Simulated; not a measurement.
**Single-point calculation of C5H12OZn**

- system: C5H12OZn
- method: RKS PBE0-D4/def2-TZVPP

The geometry is the reactant side of a reaction. The reaction was set up to form Zn1–O4 and C2–C5 and to break Zn1–C2 (atoms counted from 1 in the order of the input); sticks are drawn by distance alone. The geometry comes from this level: PBE0-D4/def2-TZVP.

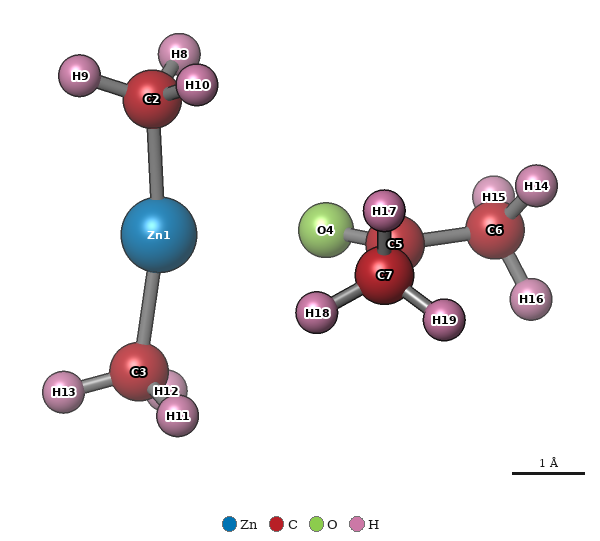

**Figure 1.** The structure as given in the input (ball-and-stick view, seen at a tilt; atoms are numbered from 1 in the order of the input). Sticks mark near contacts.

The input
```yaml
crystal:
  periodic: [false, false, false]
  atoms:
    - {symbol: Zn, position_ang: [-1.232724, -0.968380, -1.129753]}
    - {symbol: C, position_ang: [-0.923349, -2.681915, -0.235261]}
    - {symbol: C, position_ang: [-1.596015, 0.516686, -2.353798]}
    - {symbol: O, position_ang: [-0.560142, 0.379733, 0.760640]}
    - {symbol: C, position_ang: [0.553568, 0.779057, 1.022616]}
    - {symbol: C, position_ang: [0.835864, 1.502145, 2.304036]}
    - {symbol: C, position_ang: [1.710314, 0.554703, 0.092656]}
    - {symbol: H, position_ang: [-1.442867, -2.708041, 0.727093]}
    - {symbol: H, position_ang: [-1.263857, -3.536753, -0.824741]}
    - {symbol: H, position_ang: [0.143057, -2.827397, -0.032525]}
    - {symbol: H, position_ang: [-0.672252, 1.025494, -2.648949]}
    - {symbol: H, position_ang: [-2.233059, 1.260651, -1.866429]}
    - {symbol: H, position_ang: [-2.096505, 0.194221, -3.270274]}
    - {symbol: H, position_ang: [1.708877, 1.071058, 2.801586]}
    - {symbol: H, position_ang: [-0.031223, 1.467939, 2.960424]}
    - {symbol: H, position_ang: [1.084362, 2.544209, 2.079179]}
    - {symbol: H, position_ang: [2.211067, -0.372277, 0.391638]}
    - {symbol: H, position_ang: [1.359945, 0.439961, -0.932565]}
    - {symbol: H, position_ang: [2.444943, 1.358907, 0.154426]}
basis:
  gaussian: {orbitals: def2-TZVPP}
hamiltonian: {xc: pbe0, dispersion: d4}
output: {orbitals: {seedname: orbitals}}
```

Launched with:
```bash
dft run in.yaml --threads 5 --pin off --events-out ev --progress --plain --max-ram 66560MiB --backend cuda --devices 0, --max-vram 37GiB
```

Output
```
Functional definition: PBE0
  name "PBE0"
  cite "Adamo & Barone, J. Chem. Phys. 110, 6158 (1999) doi:10.1063/1.478522"
  cite "Perdew, Burke & Ernzerhof, Phys. Rev. Lett. 77, 3865 (1996) doi:10.1103/PhysRevLett.77.3865"
  parent pbe
  parameter a = 0.25
  parameter kappa = 0.804
  parameter beta = 0.06672455060314922
  exchange = (1 - a)*pbe_x(kappa = kappa, mu = beta*pi^2/3) + a*exact_x
  correlation = pbe_c(beta = beta)
2343 factors; their error is unknown
mean field evaluation 1: about -55814.9810 eV, gradient 1.0e2 eV
mean field evaluation 2: about -55805.2371 eV, gradient 1.3e2 eV
mean field evaluation 4: about -55834.9299 eV, gradient 5.9e0 eV
mean field evaluation 8: about -55834.9898 eV, gradient 2.7e-1 eV
mean field evaluation 16: about -55835.0614 eV, gradient 5.1e-4 eV
mean field -55835.06143461 eV, -2051.9006613581 hartree, gradient 3.1e-5 eV, S^2 0.000000; 0 other end points of the search recorded, 0 dependent functions left out
reference -55835.06147929 eV, -2051.9006630000 hartree; 40, 40 occupied and 378, 378 virtual orbitals, 2343 factors
Total energy: -55835.38290828 eV, -2051.9124752973 hartree
```

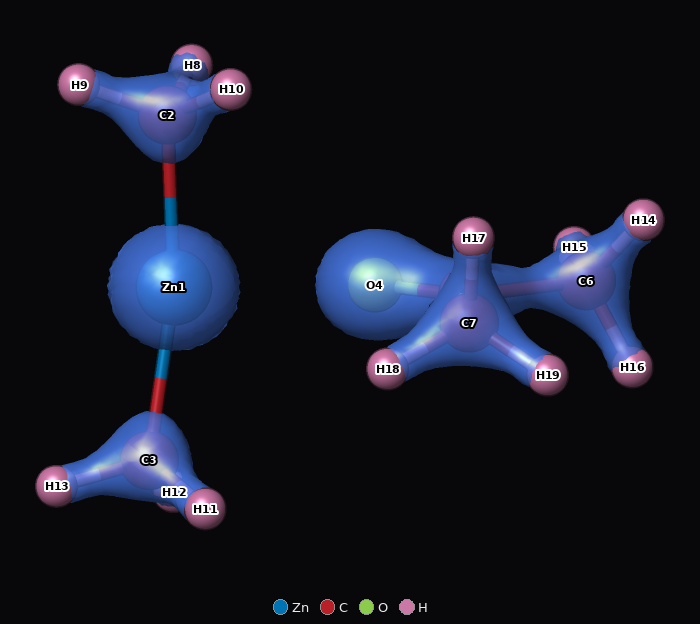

**Figure 2.** Isosurface of the electron density at 1.5 e/Å³ (blue), seen face on. At this value the surface falls into four separate pieces. It is pinched off along the Zn···O (2.42 Å) and C–Zn (1.96 Å) contacts. On the grid the lowest density along these lines, outside the cores, is 0.2 e/Å³ (Zn···O, 2.42 Å), 2.9 e/Å³ (C–O, 1.21 Å), 1.8 e/Å³ (C–C, 1.50 Å) and 0.75 e/Å³ (C–Zn, 1.96 Å).

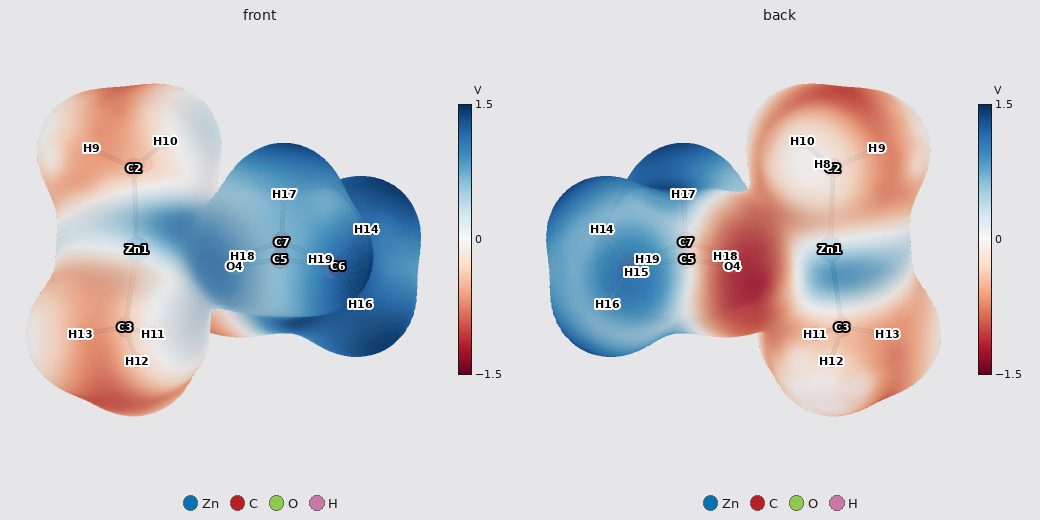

**Figure 3.** The electrostatic potential painted on the density surface at 0.002 e/bohr³, seen at a tilt and from behind; red is negative and blue positive.

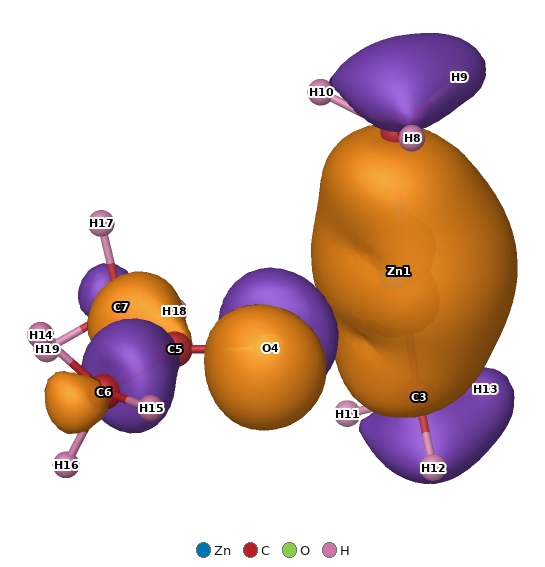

**Figure 4.** The HOMO−1 at ±0.1 Å⁻³ᐟ² (orange and purple are the two phases), seen at an oblique angle. Its weight (Hirshfeld) is mainly on Zn1 (25 %), O4 (25 %), C2 (10 %) and C3 (10 %). Its energy is −7.42 eV.

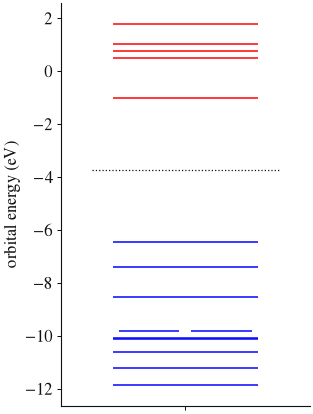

**Figure 5.** Orbital energies near the frontier; the dotted line parts filled from empty levels, and levels within 0.02 eV of each other stand side by side. Highest filled −6.45 eV, lowest empty −1.01 eV, 5.44 eV apart.

Results in brief

| quantity | value |
| --- | --- |
| outcome | converged |
| total energy | −55835.3829 eV |
| mean-field energy | −55835.0615 eV |
| dispersion energy | −0.3214 eV |
| SCF solution under orbital rotations | stable |
| HOMO | −6.45 eV |
| LUMO | −1.01 eV |
| hardware | 5 CPU threads and a GPU, shared host |
| wall time | 12 s (CPU time 6.8 s; the host was busy) |
| peak memory | 0.96 GiB |

Hardware used: one NVIDIA H100 GPU, with 5 threads of AMD EPYC 7R13. The machine and GPU were shared, and the program was a development build.
